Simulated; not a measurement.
## Single-point calculation of WS2

- system: WS2 (3 atoms in the cell)
- method: DFT LDA, scalar-relativistic, plane waves, PAW, no spin polarisation

The structure derives from a Materials Project entry. It belongs to a series of runs on one base structure; here: atom 2 (S) moved by (+0.150, +0.150) A along [1 1 0] and z. Figures and captions count atoms from 1; the log counts them from 0 in places.

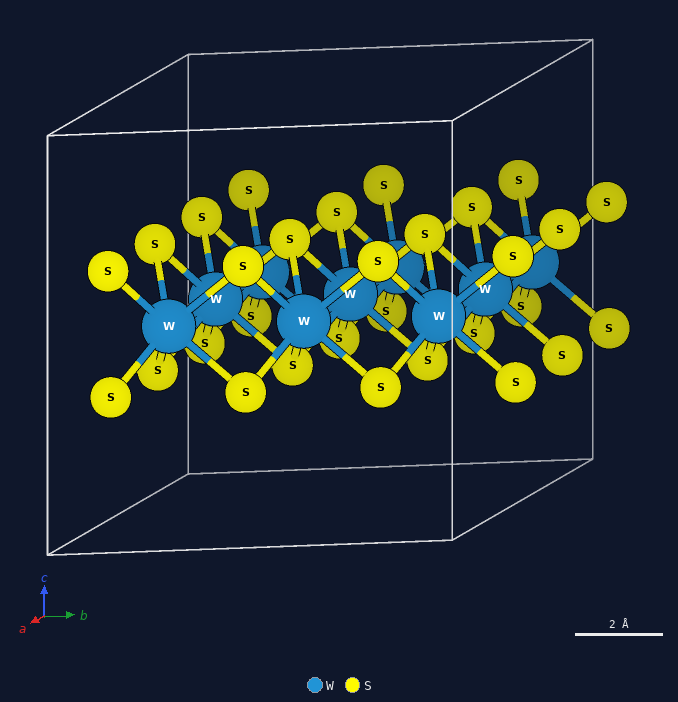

Figure 1. The input geometry (ball-and-stick view of the 3 × 3 repeat of the cell, with the vacuum cut short, seen slightly off an axis; bonded neighbours outside the cell are drawn too).

### Results in brief

| quantity | value |
| --- | --- |
| outcome | converged |
| space group (tolerance 0.01 Å) | P1 (1) |
| electrons treated | 26 |
| free energy | −11871.2112 eV |
| Fermi energy | 0.892 eV |
| gap on the k-point mesh | 1.05 eV |
| pressure | 1.62 GPa |
| largest force (length of the vector) | 3.913 eV/Å |
| hardware | 1 thread of Intel Xeon @ 2.70GHz, 189 GiB of memory available, shared host |
| wall time | 43 s |
| peak memory | 0.59 GiB |

### Remarks

The program warns: the exchange-correlation potential is rough where the density is thin. Spin–orbit coupling is left out, which matters for W.

### The input
```yaml
crystal:
  lattice:
    - [3.1835163552, 0.0, 0.0]
    - [-1.5917581776, 2.7570060369, 0.0]
    - [0.0, 0.0, 16.95057789]
  atoms:
    - { symbol: W, position: [0.3333333333, 0.6666666667, 0.0] }
    - { symbol: S, position: [0.7192196433, 0.3718047823, 0.9168487458] }
    - { symbol: S, position: [0.6666666667, 0.3333333333, 0.09200051] }
basis:
  ecutwfc: 420
kpoints:
  mp_grid: { grid: [12, 12, 2] }
hamiltonian:
  xc: lda
scf:
  occupations: { method: gaussian, width: 0.05 }
output:
  forces: true
  stress: true
  eigenvalues: true
  write_density: true
  write_potential: true
  elf: true
  volumetric_format: npy
```

Launch command:
```bash
dft run input.yaml --threads 1 --pin off --max-ram 2560MiB --backend cpu --events-out ev --progress --plain --runs-dir out
```

### Output
```
Engine: dft, x86_64-unknown-linux-gnu
Pseudopotentials: kind: paw
Pseudopotential: W, paw, valence charge 14, recommended cutoff 420 eV (normal), W.paw
Pseudopotential: S, paw, valence charge 6, recommended cutoff 420 eV (normal), S.paw
Functional definition: SPW92
  exchange = slater_x
  correlation = pw_c
Crystal: 3 atoms, lattice volume = 148.775 Å³
Basis set: ecut = 420 eV, 2937 PW (Γ)
Bands: 17, of which v1, the nominal top of the filled ones, is band 13 counted from 1 (12 counted from 0)
Symmetry: 1 space group operations
Space group: P1 (ITA 1), of the structure as read, at distance tolerance 5.3e-5 Å
k-points: 148 of 288 (time reversal used)
Non-local potential: W, projectors of the file, l = 0: 3, l = 1: 2, l = 2: 2, l = 3: 1
Non-local potential: S, projectors of the file, l = 0: 2, l = 1: 2, l = 2: 2
PAW form: soft (Blöchl's): semilocal exchange-correlation on the pseudo side does not see the compensation charge
PAW frozen core: W, regenerated for the run's functional, and the local potential with it (the file was generated under x = pbe(κ = 0.804, μ = 0.2195149727645171), c = pbe(β = 0.06672455060314922))
PAW frozen core: S, regenerated for the run's functional, and the local potential with it (the file was generated under x = pbe(κ = 0.804, μ = 0.2195149727645171), c = pbe(β = 0.06672455060314922))
PAW one-centre angular grid: W, 590 points (default); XC on 64 Gauss nodes
PAW one-centre angular grid: S, 110 points (default); XC on 64 Gauss nodes
Initial density: superposition of atomic densities (neutral atoms: chi_scale 0, normalization atom), corrected by the library's trained network
Initial wavefunctions: pseudopotential atomic-orbital guess
Functional: x = slater, c = lda
SCF iter   1: F=—  HF=-11871.234272 eV  |F-HF|=—  |Δ(HF+E_count)|=         —  Δρ=6.74e-3  dr2=1.73e-1  ethr=1.77e-3  ⟨swp⟩=9.7  Hψ=18944  notcnv=0
preconditioner: auto → none  [insulator: Δε(μ)=0.943 eV  Ē_g=8.868 eV  σ=0.050 eV  W_gap=1.00  n_scr=10 (ndim 8)  ℏωp=12.9 eV  f_vac=0.619  D(μ)=0.00/eV (n_scr^D=0)  ε∞_Penn≈3.1]
SCF iter   2: F=—  HF=-11871.314850 eV  |F-HF|=—  |Δ(HF+E_count)|=   8.06e-2  Δρ=9.99e-3  dr2=7.00e-1  ethr=6.65e-4  ⟨swp⟩=4.0  Hψ=6702  notcnv=0  recentre
SCF iter   3: F=—  HF=-11871.211045 eV  |F-HF|=—  |Δ(HF+E_count)|=   1.04e-1  Δρ=2.65e-3  dr2=1.73e-2  ethr=6.65e-4  ⟨swp⟩=3.2  Hψ=4742  notcnv=0
SCF iter   4: F=—  HF=-11871.210317 eV  |F-HF|=—  |Δ(HF+E_count)|=   7.29e-4  Δρ=1.77e-3  dr2=3.62e-3  ethr=6.64e-5  ⟨swp⟩=1.9  Hψ=4131  notcnv=0
SCF iter   5: F=—  HF=-11871.211097 eV  |F-HF|=—  |Δ(HF+E_count)|=   7.81e-4  Δρ=3.97e-4  dr2=1.13e-4  ethr=1.39e-5  ⟨swp⟩=2.2  Hψ=3565  notcnv=0
SCF iter   6: F=—  HF=-11871.211227 eV  |F-HF|=—  |Δ(HF+E_count)|=   1.30e-4  Δρ=1.07e-4  dr2=1.00e-5  ethr=4.33e-7  ⟨swp⟩=2.1  Hψ=3892  notcnv=0
SCF iter   7: F=—  HF=-11871.211180 eV  |F-HF|=—  |Δ(HF+E_count)|=   4.76e-5  Δρ=2.63e-5  dr2=1.28e-6  ethr=3.85e-8  ⟨swp⟩=2.1  Hψ=3841  notcnv=0
SCF iter   8: F=-11871.211180 eV  HF=-11871.211180 eV  |F-HF|=4.08e-8  |Δ(HF+E_count)|=   4.20e-7  Δρ=5.87e-6  dr2=6.33e-8  ethr=3.85e-10  ⟨swp⟩=12.6  Hψ=25660  notcnv=0
SCF 1 converged in 8 iterations: F = -11871.211180 eV  dr2 = 6.33e-8
  greatest PAW one-centre occupation: 1.000 electrons in one spin orbital (limit 2), on the W atom at site 0 (counted from 0), in its partial waves of l = 0
```

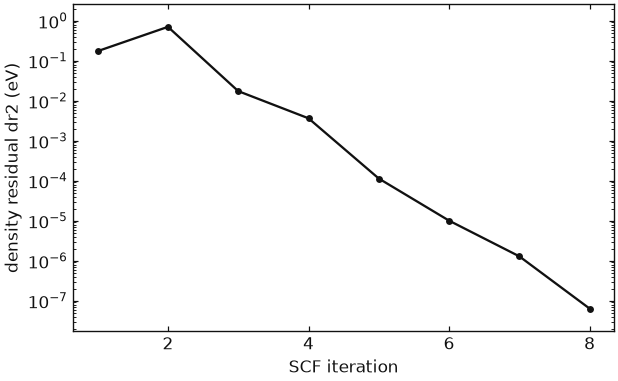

Figure 2. Convergence of the self-consistent field: density residual dr2 against the SCF iteration. The residual comes down, with one marked jump up, by a factor of about 4, at step 2.

```
WARN: The output density's exchange-correlation potential varies sharply where the density is thin. Do not read a vacuum level from v_tot or v_xc, or from such a field of the output density. On a cell that repeats whose density bears no net charge and no dipole along the vacuum's axis use v_es (v_loc + v_h of the components); under efield.dipole_correction with no amplitude use v_es + v_field, which holds any external_charges[].barrier, or the levels of the report's work_function block, which leave it out; under a non-zero efield.amplitude the vacuum is tilted and has no level; on a cell that repeats and bears such a dipole with no correction it is tilted too, and efield.dipole_correction with no amplitude gives each side of its ramp a level where efield: is served; in a cell that repeats whose density bears a net charge (total_charge, or a fill off its count) it is curved and has none; of a slab under crystal.periodic whose density bears no net charge use v_es, which has a level on each side, short of where the two are joined; of another it falls or rises all the way out and has none; of a slab beside external_charges read slab_vacuum_level instead, which it has where they leave it neutral. The grid or the basis barely resolves most such structure, and the values can differ between equally converged runs; as a rule a tighter scf.convergence.dr2_threshold does not remove it. Where the density itself ripples (under the LDA too) a higher basis.ecutwfc lessens it. The files hold the spikes' plane waves up to the density's cutoff. Files: v_tot_of_output_density and the like, and their columns of v_z.tsv (output.write_potential); v_xc_of_output_density and the like, and their columns of v_comp_z.tsv (output.write_potential_components). Measured: with its Gaussian average of σ = 0.25 Å subtracted twice, the exchange-correlation potential is over 0.1 eV at 12 of the grid points where the equally averaged density (valence and model cores) is under 1e-3 e/Å³, and 0.143 eV at the most among them, at an averaged density of 1.1e-5 e/Å³. The input density's (outcome.potential() and, of a run that writes arrays, v_tot and v_xc) is over 0.1 eV, so measured, at 9 points of its own thin density, 0.144 eV at the most. See output.write_potential in the manual, Limitations
SCF converged after 8 iterations
Free energy (F): -11871.211180 eV
Harris-Foulkes:  -11871.211180 eV  (|F-HF|=4.08e-8)
Internal energy: -11871.211180 eV  (E = F + TS)
E sigma→0 (E₀):  -11871.211180 eV
Fermi energy:    0.891554 eV
--- Per-component energies (eV) ---
  E_band       = -476.118229
  E_kinetic    = 672.061408
  E_local      = -12680.170384  (includes V_loc(G=0)·N_el)
  E_nonlocal   = 65.608574
  E_hartree    = 6012.830771
  E_xc         = -459.937586
  E_vxc        = -417.441384  (∫ρ·V_xc dr)
  E_paw        = -9447.727474  (= ΣΔE_a)
  E_vpaw       = -141.827925  (= ΣTr[D̂ρ^β])
  E_aug_tail   = -0.000063  (compensation charges beyond the density's cutoff)
  E_ewald      = 3965.534026
  E_core_change = 0.589548  (= ΣΔE_core)
  E_smearing   = -0.000000  (= −TS)
  E_closure    = -0.000000  (closes the sum)
  Σ components = -11871.211180   (vs F -11871.211180, Δ=0.00e0)
--- Forces (eV/Å), atoms counted from 1 ---
  atom   1  W      1.76991716     1.54795139     3.12801519
  atom   2  S     -1.77904528    -1.51683228    -3.08678427
  atom   3  S      0.00911827    -0.03113161    -0.04103822
  max |Σ_I F_I| component: 1.93e-4 eV/Å
--- Stress (GPa, compression-positive) ---
        1.002431       0.878690       2.715740
        0.878690      -0.764242       2.250127
        2.715740       2.250127       4.616156
  P = ⅓ Tr σ = 1.6181 GPa (16.181 kbar)
--- Band table (eV; the first three rows and the last of 148) ---
  k-point 0: bands = ["-73.8593", "-38.1861", "-38.0601", "-38.0167", "-15.0558", "-13.0115", "-6.5033", "-3.5581", "-3.4812", "-2.2530", "-1.8937", "-1.5739", "0.3670", "2.3988", "2.7699", "3.4721", "3.6020"]
  k-point 1: bands = ["-73.8593", "-38.1861", "-38.0601", "-38.0167", "-15.0558", "-13.0115", "-6.5033", "-3.5581", "-3.4812", "-2.2530", "-1.8937", "-1.5739", "0.3670", "2.3988", "2.7699", "3.4721", "3.6020"]
  k-point 2: bands = ["-73.8581", "-38.1824", "-38.0692", "-38.0366", "-14.9396", "-12.9746", "-6.3773", "-3.8138", "-3.4196", "-2.4978", "-2.2029", "-1.3457", "0.3045", "2.3543", "2.7430", "3.2368", "3.7038"]
  k-point 147: bands = ["-73.8418", "-38.3921", "-38.1401", "-38.1007", "-12.9565", "-12.3784", "-6.7219", "-5.2005", "-4.6822", "-3.8109", "-1.8738", "-1.5673", "-0.6592", "2.6476", "3.1949", "3.8581", "5.0165"]
```

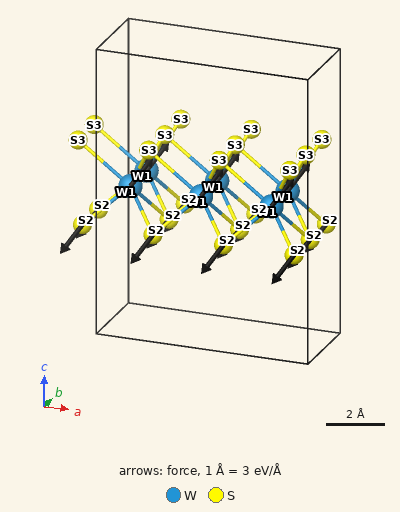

Figure 3. Forces on the atoms as black arrows (ball-and-stick view of the 3 × 2 repeat of the cell, with the vacuum cut short, seen slightly off an axis; bonded neighbours outside the cell are drawn too; atoms are numbered from 1 in the order of the input); the smallest are left out. The largest act on W1 (3.91 eV/Å); S2 (3.87 eV/Å). The geometry is not a stationary point of this energy.

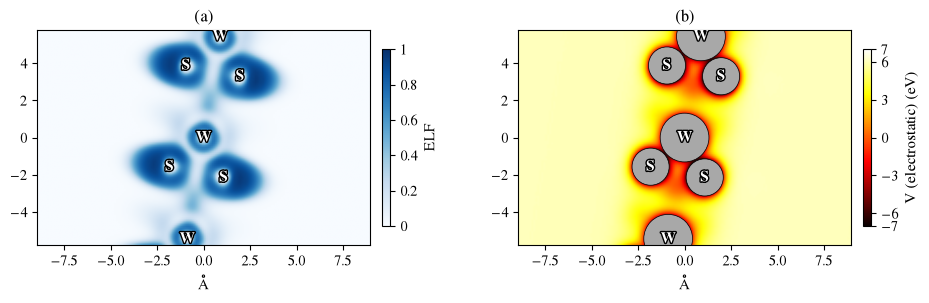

Figure 4. (a) ELF; (b) electrostatic potential (local pseudopotential plus Hartree) felt by an electron on the (111) plane of the conventional cell. Grey discs, where drawn, cover atomic cores. Atoms in the plane: W and S. W–S (2.40 Å): the ELF is about 0.45 at the midpoint. The strong features right at W lie inside the PAW spheres (semicore, d or f shells) and say nothing about bonding. Outside the cores the potential energy rises away from the atoms and is highest about 2.6 Å from the nearest atoms; outside the discs it spans about 13 eV, and its zero is arbitrary. Core electrons are frozen (PAW), so the fields are smoothed inside the atomic spheres.
